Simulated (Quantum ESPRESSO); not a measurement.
# ZrO2 (Cubic zirconia): zone-centre phonons, part 2 of 4

Aim: the zone-centre modes of ZrO2 (Cubic zirconia).

Quantum ESPRESSO 7.5; DFT LDA, scalar-relativistic, plane waves, PseudoDojo norm-conserving pseudopotentials.

So far. Step 2 (A probe with smearing): A gap of 3.3 eV opens on this mesh, so the crystal is taken as an insulator; the start stands at -7.0 GPa. Step 4 (Ground state): The cell stands at 0.0030 GPa, close enough for phonons.

The database entry behind the starting cell differs from later determinations by our own check (about 0.5 % short), so it need not match the best structure at ambient conditions.

### 5. Linear response at Γ

At q = 0 one unit cell holds all displacements; symmetry groups them into irreducible representations that are solved one by one. The response to a field gives ε∞ and the Born charges, which polar modes need.

ph.in

```
phonons
&inputph
   prefix = 'x'
   outdir = './tmp'
   fildyn = 'g.dyn'
   tr2_ph = 1.0d-18
   epsil = .true.
/
0.000000000000 0.000000000000 0.000000000000
```

Launch:

```bash
> OMP_NUM_THREADS=1 mpirun -n 4 ph.x -nk 4 -in ph.in > ph.out
```

The log of the run:

```text
[banners, grids, parts of the stress and lines that vanish by symmetry left out]
[banner, memory and clock lines left out]
Program PHONON v.7.5

     ./tmp/x.save/

     IMPORTANT: XC functional enforced from input :
     Exchange-correlation= PW
                           (   1   4   0   0   0   0   0)
     Any further DFT definition will be discarded
     Please, verify this is what you really want

     G-vector sticks info

     Reading collected, re-writing distributed wavefunctions in ./tmp/

     Number and degeneracy of irreps per q-point
       N         xq(1)         xq(2)         xq(3)   N irreps
       1   0.000000000   0.000000000   0.000000000       3
        3   3   3

     Calculation of q =    0.0000000   0.0000000   0.0000000

     phonons

     bravais-lattice index     =            0
     lattice parameter (alat)  =       6.7137  a.u.
     unit-cell volume          =     213.9763 (a.u.)^3
     number of atoms/cell      =            3
     number of atomic types    =            2
     kinetic-energy cut-off    =      92.0000  Ry
     charge density cut-off    =     368.0000  Ry
     convergence threshold     =      1.0E-18
     beta                      =       0.7000
     number of iterations used =            4
     Exchange-correlation= PW
                           (   1   4   0   0   0   0   0)

     celldm(1)=    6.71367  celldm(2)=    0.00000  celldm(3)=    0.00000
     celldm(4)=    0.00000  celldm(5)=    0.00000  celldm(6)=    0.00000

     crystal axes: (cart. coord. in units of alat)
               a(1) = ( -0.7071  0.0000  0.7071 )
               a(2) = (  0.0000  0.7071  0.7071 )
               a(3) = ( -0.7071  0.7071  0.0000 )

     reciprocal axes: (cart. coord. in units 2 pi/alat)
               b(1) = ( -0.7071 -0.7071  0.7071 )
               b(2) = (  0.7071  0.7071  0.7071 )
               b(3) = ( -0.7071  0.7071 -0.7071 )

     Atoms inside the unit cell:

     Cartesian axes

     site n.  atom      mass           positions (alat units)
        1  Zr     91.2240   tau(    1) = (    0.00000    0.00000    0.00000  )
        2  O      15.9990   tau(    2) = (   -1.06066    1.06066    1.06066  )
        3  O      15.9990   tau(    3) = (   -0.35355    0.35355    0.35355  )

     Computing dynamical matrix for
                    q = (   0.0000000   0.0000000   0.0000000 )

     49 Sym.Ops. (with q -> -q+G )

     G cutoff =  420.1541  (  25605 G-vectors)     FFT grid: ( 45, 45, 45)
     number of k points=    29
                       cart. coord. in units 2pi/alat
        k(    1) = (   0.0000000   0.0000000   0.0000000), wk =   0.0039062
        k(    2) = (  -0.0883883   0.0883883  -0.0883883), wk =   0.0312500
        k(    3) = (  -0.1767767   0.1767767  -0.1767767), wk =   0.0312500
        [... further k-points left out ...]

     PseudoPot. # 1 for Zr read from file:
     ./pseudo/Zr.upf
     Pseudo is Norm-conserving + core correction, Zval = 12.0
     Using radial grid of 1584 points,  6 beta functions with:
                l(1) =   0
                l(2) =   0
                l(3) =   1
                l(4) =   1
                l(5) =   2
                l(6) =   2

     PseudoPot. # 2 for O  read from file:
     ./pseudo/O.upf
     Pseudo is Norm-conserving + core correction, Zval =  6.0
     Using radial grid of  926 points,  5 beta functions with:
                l(1) =   0
                l(2) =   0
                l(3) =   1
                l(4) =   1
                l(5) =   2

     Mode symmetry, O_h (m-3m)  point group:

     Electric field:
     Dielectric constant
     Born effective charges as d Force / d E

     Atomic displacements:
     There are    3 irreducible representations

     Representation     1      3 modes -  To be done

     Representation     2      3 modes -  To be done

     Representation     3      3 modes -  To be done

     Alpha used in Ewald sum =   2.8000

     Electric Fields Calculation

      iter #   1   av.it.:   7.6
      thresh= 1.000E-02 alpha_mix =  0.700 |ddv_scf|^2 =  2.471E-08

      iter #   2   av.it.:  14.1
      thresh= 1.572E-05 alpha_mix =  0.700 |ddv_scf|^2 =  1.171E-09

      iter #   3   av.it.:  14.1
      thresh= 3.422E-06 alpha_mix =  0.700 |ddv_scf|^2 =  5.134E-11

      iter #   4   av.it.:  14.2
      thresh= 7.165E-07 alpha_mix =  0.700 |ddv_scf|^2 =  9.749E-13

      iter #   5   av.it.:  14.0
      thresh= 9.874E-08 alpha_mix =  0.700 |ddv_scf|^2 =  2.896E-14

      iter #   6   av.it.:  13.8
      thresh= 1.702E-08 alpha_mix =  0.700 |ddv_scf|^2 =  4.125E-17

      iter #   7   av.it.:  14.2
      thresh= 6.423E-10 alpha_mix =  0.700 |ddv_scf|^2 =  2.087E-18

      iter #   8   av.it.:  14.7
      thresh= 1.445E-10 alpha_mix =  0.700 |ddv_scf|^2 =  7.770E-21

     End of electric fields calculation

          Dielectric constant in cartesian axis

          (       5.770393064      -0.000000000      -0.000000000 )
          (      -0.000000000       5.770393064       0.000000000 )
          (      -0.000000000       0.000000000       5.770393064 )

          Effective charges (d Force / dE) in cartesian axis without acoustic sum rule applied (asr)

           atom    1  Zr    Mean Z*:        5.74221
      Ex  (        5.74221       -0.00000       -0.00000 )
      Ey  (       -0.00000        5.74221        0.00000 )
      Ez  (       -0.00000        0.00000        5.74221 )
           atom    2  O     Mean Z*:       -2.87095
      Ex  (       -2.87095        0.00000        0.00000 )
      Ey  (        0.00000       -2.87095        0.00000 )
      Ez  (        0.00000        0.00000       -2.87095 )
           atom    3  O     Mean Z*:       -2.87095
      Ex  (       -2.87095        0.00000       -0.00000 )
      Ey  (        0.00000       -2.87095       -0.00000 )
      Ez  (       -0.00000       -0.00000       -2.87095 )

          Effective charges Sum: Mean:        0.00031
              0.00031        0.00000       -0.00000
              0.00000        0.00031       -0.00000
             -0.00000        0.00000        0.00031

          Effective charges (d Force / dE) in cartesian axis with asr applied:
           atom    1  Zr    Mean Z*:        5.74211
      E*x (        5.74211       -0.00000       -0.00000 )
      E*y (       -0.00000        5.74211        0.00000 )
      E*z (       -0.00000        0.00000        5.74211 )
           atom    2  O     Mean Z*:       -2.87105
      E*x (       -2.87105        0.00000        0.00000 )
      E*y (        0.00000       -2.87105        0.00000 )
      E*z (        0.00000        0.00000       -2.87105 )
           atom    3  O     Mean Z*:       -2.87105
      E*x (       -2.87105       -0.00000        0.00000 )
      E*y (       -0.00000       -2.87105       -0.00000 )
      E*z (        0.00000       -0.00000       -2.87105 )

     Representation #   1 modes #   1   2   3

     Self-consistent Calculation

      iter #   1   av.it.:   8.2
      thresh= 1.000E-02 alpha_mix =  0.700 |ddv_scf|^2 =  7.664E-07

      iter #   2   av.it.:  14.3
      thresh= 8.754E-05 alpha_mix =  0.700 |ddv_scf|^2 =  2.536E-08

      iter #   3   av.it.:  14.2
      thresh= 1.592E-05 alpha_mix =  0.700 |ddv_scf|^2 =  4.217E-11

      iter #   4   av.it.:  14.4
      thresh= 6.494E-07 alpha_mix =  0.700 |ddv_scf|^2 =  4.133E-13

      iter #   5   av.it.:  14.1
      thresh= 6.429E-08 alpha_mix =  0.700 |ddv_scf|^2 =  3.356E-15

      iter #   6   av.it.:  14.4
      thresh= 5.793E-09 alpha_mix =  0.700 |ddv_scf|^2 =  1.403E-17

[...]
End of self-consistent calculation

     Convergence has been achieved

     Representation #   2 modes #   4   5   6

     Self-consistent Calculation

[...]
End of self-consistent calculation

     Convergence has been achieved

     Representation #   3 modes #   7   8   9

     Self-consistent Calculation

[...]
iter #   2   av.it.:  14.4
      thresh= 9.012E-05 alpha_mix =  0.700 |ddv_scf|^2 =  6.454E-08

      iter #   3   av.it.:  14.3
      thresh= 2.541E-05 alpha_mix =  0.700 |ddv_scf|^2 =  4.537E-10

      iter #   4   av.it.:  13.9
      thresh= 2.130E-06 alpha_mix =  0.700 |ddv_scf|^2 =  1.912E-12

      iter #   5   av.it.:  14.3
      thresh= 1.383E-07 alpha_mix =  0.700 |ddv_scf|^2 =  1.078E-14

      iter #   6   av.it.:  14.5
      thresh= 1.038E-08 alpha_mix =  0.700 |ddv_scf|^2 =  1.216E-16

      iter #   7   av.it.:  14.5
      thresh= 1.103E-09 alpha_mix =  0.700 |ddv_scf|^2 =  2.712E-18

      iter #   8   av.it.:  14.6
      thresh= 1.647E-10 alpha_mix =  0.700 |ddv_scf|^2 =  3.359E-20

     End of self-consistent calculation

     Convergence has been achieved

     Number of q in the star =    1
     List of q in the star:
          1   0.000000000   0.000000000   0.000000000

          Dielectric constant in cartesian axis

          (       5.770393064      -0.000000000      -0.000000000 )
          (      -0.000000000       5.770393064       0.000000000 )
          (      -0.000000000       0.000000000       5.770393064 )

          Effective charges (d Force / dE) in cartesian axis without acoustic sum rule applied (asr)

           atom    1  Zr    Mean Z*:        5.74221
      Ex  (        5.74221       -0.00000       -0.00000 )
      Ey  (       -0.00000        5.74221        0.00000 )
      Ez  (       -0.00000        0.00000        5.74221 )
           atom    2  O     Mean Z*:       -2.87095
      Ex  (       -2.87095        0.00000        0.00000 )
      Ey  (        0.00000       -2.87095        0.00000 )
      Ez  (        0.00000        0.00000       -2.87095 )
           atom    3  O     Mean Z*:       -2.87095
      Ex  (       -2.87095        0.00000       -0.00000 )
      Ey  (        0.00000       -2.87095       -0.00000 )
      Ez  (       -0.00000       -0.00000       -2.87095 )

          Effective charges Sum: Mean:        0.00031
              0.00031        0.00000       -0.00000
              0.00000        0.00031       -0.00000
             -0.00000        0.00000        0.00031

          Effective charges (d Force / dE) in cartesian axis with asr applied:
           atom    1  Zr    Mean Z*:        5.74211
      E*x (        5.74211       -0.00000       -0.00000 )
      E*y (       -0.00000        5.74211        0.00000 )
      E*z (       -0.00000        0.00000        5.74211 )
           atom    2  O     Mean Z*:       -2.87105
      E*x (       -2.87105        0.00000        0.00000 )
      E*y (        0.00000       -2.87105        0.00000 )
      E*z (        0.00000        0.00000       -2.87105 )
           atom    3  O     Mean Z*:       -2.87105
      E*x (       -2.87105       -0.00000        0.00000 )
      E*y (       -0.00000       -2.87105       -0.00000 )
      E*z (        0.00000       -0.00000       -2.87105 )

     Diagonalizing the dynamical matrix

     q = (    0.000000000   0.000000000   0.000000000 )

 **************************************************************************
     freq (    1) =       0.034338 [THz] =       1.145396 [cm-1]
     freq (    2) =       0.034338 [THz] =       1.145396 [cm-1]
     freq (    3) =       0.034338 [THz] =       1.145396 [cm-1]
     freq (    4) =       7.944270 [THz] =     264.992328 [cm-1]
     freq (    5) =       7.944270 [THz] =     264.992328 [cm-1]
     freq (    6) =       7.944270 [THz] =     264.992328 [cm-1]
     freq (    7) =      17.471812 [THz] =     582.796901 [cm-1]
     freq (    8) =      17.471812 [THz] =     582.796901 [cm-1]
     freq (    9) =      17.471812 [THz] =     582.796901 [cm-1]
 **************************************************************************

     Mode symmetry, O_h (m-3m)  point group:

     freq (   1-   3) =          1.1  [cm-1]   --> T_1u G_15  G_4- I
     freq (   4-   6) =        265.0  [cm-1]   --> T_1u G_15  G_4- I
     freq (   7-   9) =        582.8  [cm-1]   --> T_2g G_25' G_5+ R
```

Wall time 3.4 min (4 MPI ranks of Intel Xeon at 2.60GHz (Ice Lake), shared host).

Numbers from this step:

* miss of the charge sum rule: 3.10e-4 e
* largest acoustic frequency at the zone centre before the sum rule: 1.15 cm⁻¹
* highest optical zone-centre mode (no LO-TO term): 582.8 cm⁻¹
* lowest optical zone-centre mode: 265.0 cm⁻¹
* mean high-frequency dielectric constant: 5.770
* largest Born charge in size (third of the trace): 5.742 e

Born charge (rows field, columns displacement), before the sum rule (e), principal values of the symmetric part by kind of site:

```tsv
atom	atoms with these values	low	middle	high	mean
Zr1	1	5.74	5.74	5.74	5.74
O2	2	-2.87	-2.87	-2.87	-2.87
```

In full for Zr1:

```
5.74 0.00 0.00
0.00 5.74 0.00
0.00 0.00 5.74
```

High-frequency dielectric tensor:

```
5.77 0.00 0.00
0.00 5.77 0.00
0.00 0.00 5.77
```

The acoustic modes at Γ come out as far as 1.1 cm⁻¹ from zero, where they should vanish, a small numerical error; the Born charges miss their sum rule by 3.1e-4 e, which is good.

### 6. Modes with the sum rule

A rigid shift of the crystal must cost nothing, but grids and finite bases break this; the acoustic sum rule is imposed before the matrix is diagonalised again. With Born charges the intensities follow, and the static dielectric tensor.

dynmat.in

```
&input
   fildyn = 'g.dyn'
   asr = 'simple'
   fileig = 'dynmat.eig'
   lperm = .true.
/
```

Launch:

```bash
> dynmat.x -in dynmat.in > dynmat.out
```

The log of the run:

```text
[banner, memory and clock lines left out]
Program DYNMAT v.7.5

     Reading Dynamical Matrix from file g.dyn
     ...Force constants read
     ...epsilon and Z* read
     A direction for q was not specified:TO-LO splitting will be absent

     Polarizability (A^3 units)
     multiply by 0.386081 for Clausius-Mossotti correction
        12.036867   -0.000000   -0.000000
        -0.000000   12.036867    0.000000
        -0.000000    0.000000   12.036867

     IR activities are in (D/A)^2/amu units

# mode   [cm-1]    [THz]      IR
    1     -0.00   -0.0000    0.0000
    2      0.00    0.0000    0.0000
    3      0.00    0.0000    0.0000
    4    264.98    7.9440   32.1120
    5    264.98    7.9440   32.1120
    6    264.98    7.9440   32.1120
    7    582.79   17.4716    0.0000
    8    582.79   17.4716    0.0000
    9    582.79   17.4716    0.0000

Electronic dielectric permittivity tensor (relative, adimensional)
         5.770393   -0.000000   -0.000000
        -0.000000    5.770393    0.000000
        -0.000000    0.000000    5.770393

 ... with zone-center polar mode contributions
        36.532706    0.000000    0.000000
         0.000000   36.532706    0.000000
         0.000000    0.000000   36.532706

[end of the log left out, with the tail of the file of modes that dynmat.x writes under the same name]
```

The job ended after 0.61 s (1 thread).

Read from the output:

| Quantity | Value |
| --- | --- |
| mean static dielectric constant | 36.53 |

Unit eigenvectors of the mass-weighted matrix after the sum rule; no LO-TO term. The modes at Γ (shares of kinetic energy by element, %):

```tsv
mode	frequency (cm⁻¹)	symmetry	Zr %	O %
1	0.0	acoustic	74	26
2	0.0	acoustic	74	26
3	0.0	acoustic	74	26
4	265.0	T1u	26	74
5	265.0	T1u	26	74
6	265.0	T1u	26	74
7	582.8	T2g	0	100
8	582.8	T2g	0	100
9	582.8	T2g	0	100
```

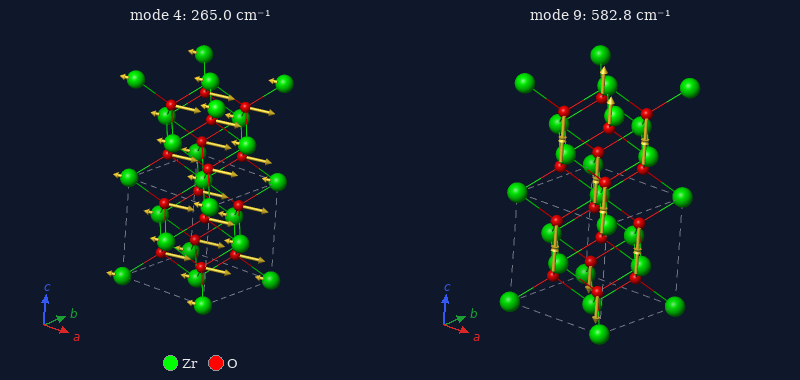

Displacement patterns of modes 4 and 9 at Γ; arrows are exaggerated. 1×1×2 conventional cells are drawn. Some periodic images of atoms are drawn too.

Degenerate modes summed, no LO-TO term. Infrared lines, with heights relative to the strongest:

```tsv
position (cm⁻¹)	lines merged	label	IR intensity, relative
265	3	T1u	100
583	3	T2g	0.0
```

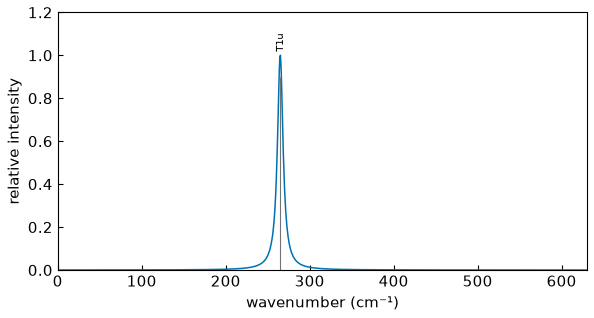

The infrared spectrum, broadened with Lorentzians of width 8 cm⁻¹; bars mark the lines.

Static dielectric tensor (ions relaxed, fixed cell):

```
36.53  0.00  0.00
 0.00 36.53  0.00
 0.00  0.00 36.53
```

The rule moves no optical mode by more than 0.1 cm⁻¹.

### 7. The LO-TO splitting (1 0 0)

A longitudinal polar mode sets up a macroscopic field that stiffens it; the term hangs on the direction from which q goes to zero.

dynmat.in

```
&input
   fildyn = 'g.dyn'
   asr = 'simple'
   fileig = 'dynmat.eig'
   q(1) = 1.0
   q(2) = 0.0
   q(3) = 0.0
/
```

Launch:

```bash
> dynmat.x -in dynmat.in > dynmat.out
```

The log of the run:

```text
[banner, memory and clock lines left out]
Program DYNMAT v.7.5

     Reading Dynamical Matrix from file g.dyn
     ...Force constants read
     ...epsilon and Z* read

     Polarizability (A^3 units)
     multiply by 0.386081 for Clausius-Mossotti correction
        12.036867   -0.000000   -0.000000
        -0.000000   12.036867    0.000000
        -0.000000    0.000000   12.036867

     IR activities are in (D/A)^2/amu units

# mode   [cm-1]    [THz]      IR
    1     -0.00   -0.0000    0.0000
    2      0.00    0.0000    0.0000
    3      0.00    0.0000    0.0000
    4    264.98    7.9440   32.1120
    5    264.98    7.9440   32.1120
    6    582.79   17.4716    0.0000
    7    582.79   17.4716    0.0000
    8    582.79   17.4716    0.0000
    9    666.74   19.9883   32.1120

[end of the log left out, with the tail of the file of modes that dynmat.x writes under the same name]
```

Run time: 0.59 s. Hardware: 1 thread.

This step gave:

```
highest mode moved by the LO-TO term : 666.7 cm⁻¹
```

Zone-centre frequencies as printed; negative means imaginary. Modes:

```tsv
mode	frequency (cm⁻¹)
1	0
2	0
3	0
4	265
5	265
6	582.8
7	582.8
8	582.8
9	666.7
```

The field moves one mode, from 265 to 667 cm⁻¹; the others stay.

### 8. Ground state, volume × 0.94

Bonds stiffen under compression, so frequencies follow the volume; the atoms are not relaxed anew.

scf.in

```
&control
   calculation = 'scf'
   prefix = 'x'
   outdir = './tmp'
   pseudo_dir = './pseudo'
   tprnfor = .true.
   tstress = .true.
/
&system
   ibrav = 0
   nat = 3
   ntyp = 2
   ecutwfc = 92.0
   occupations = 'fixed'
   nbnd = 14
/
&electrons
   conv_thr = 1.0d-12
   mixing_beta = 0.7
   electron_maxstep = 100
/
ATOMIC_SPECIES
 Zr     91.2240  Zr.upf
 O      15.9990  O.upf
CELL_PARAMETERS angstrom
    -2.460871890    0.000000000    2.460871890
     0.000000000    2.460871890    2.460871890
    -2.460871890    2.460871890    0.000000000
ATOMIC_POSITIONS crystal
 Zr     0.000000000   0.000000000   0.000000000
 O      0.750000000   0.750000000   0.750000000
 O      0.250000000   0.250000000   0.250000000
K_POINTS automatic
 8 8 8 0 0 0
```

Launch:

```bash
> OMP_NUM_THREADS=1 mpirun -n 4 pw.x -nk 4 -in scf.in > scf.out
```

The log of the run:

```text
[banners, grids, parts of the stress and lines that vanish by symmetry left out]
[banner, memory and clock lines left out]
Program PWSCF v.7.5

[...]
kinetic-energy cutoff     =      92.0000  Ry
     charge density cutoff     =     368.0000  Ry
     scf convergence threshold =      1.0E-12
[...]
Exchange-correlation= SLA  PW   NOGX NOGC
                           (   1   4   0   0   0   0   0)
[...]
48 Sym. Ops., with inversion, found
[...]
number of k points=    29
[...]
End of self-consistent calculation
[...]
highest occupied, lowest unoccupied level (ev):    13.5803   17.0962
!    total energy              =    -167.85260032 Ry
[...]
convergence has been achieved in  15 iterations
[...]
atom    1 type  1   force =     0.00000000    0.00000000   -0.00000000
     atom    2 type  2   force =    -0.00000000    0.00000000    0.00000000
     atom    3 type  2   force =     0.00000000   -0.00000000   -0.00000000
     Total force =     0.000000     Total SCF correction =     0.000000
[...]
total   stress  (Ry/bohr**3)                   (kbar)     P=      191.02
[...]
XML data file, charge density, pseudopotentials, collected wavefunctions
```

Wall time 11 s (4 MPI ranks).

This step gave:

| Quantity | Value |
| --- | --- |
| volume per atom | 9.935 Å³ |
| pressure | 19.10 GPa |
| gap on the k-mesh | 3.516 eV |

[end of part 2 of 4]

[Host names and launcher messages were left out of these logs when they were recorded.]

[Logs are printed without paths, hosts, clocks, repeated set-up lines and the standing remarks that a program may print on its own settings, such as how far it seeks lower states.]

[Hosts, paths, dates, database ids (printed as entryN), source tags and the programs' standing remarks are cut or masked in the printed files.]
